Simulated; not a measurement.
# TiSe₂: electron bands

TiSe₂ (space group P3̄m1, No. 164), a = 3.536 Å and c = 6.004 Å. These bands were taken from a PBEsol calculation by the program (a plane-wave cutoff of 420 eV and 12 × 12 × 6 k-points). Dots are the computed points. Zero is the Fermi level.

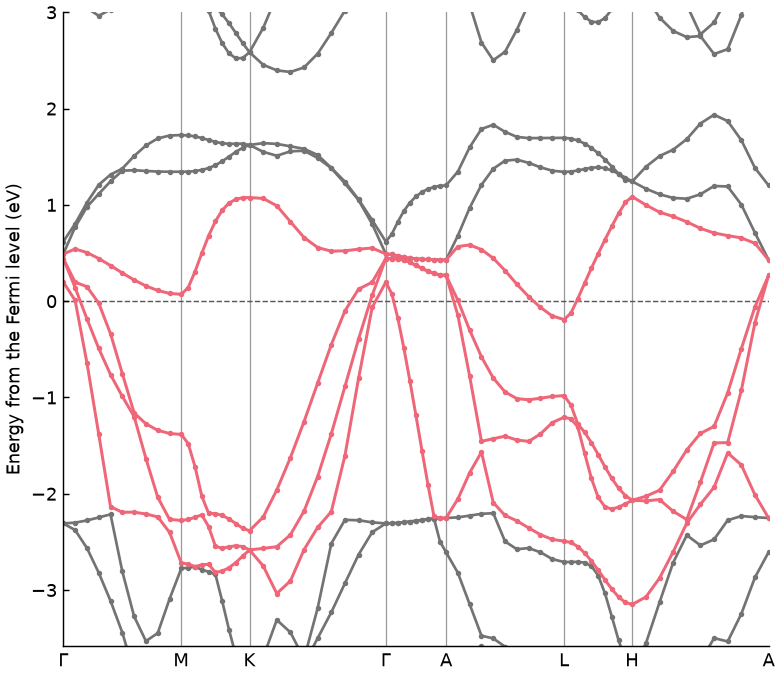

Four bands cross the Fermi level on these lines, so there is no gap. The lowest of them runs from −3.15 eV at H to 0.20 eV at Γ. Another, higher up, runs from −2.58 eV at K to 0.44 eV at Γ. The run leaves out spin–orbit coupling, which splits some of these bands by up to a few tenths of an eV.

Measured cost: 7.7 s on 4 threads of Arm Neoverse V2, shared host (SCF, bands and DOS, PBEsol, TiSe2, 3 atoms, k-mesh 12×12×6, cutoff 420 eV, dense mesh 18×18×8).
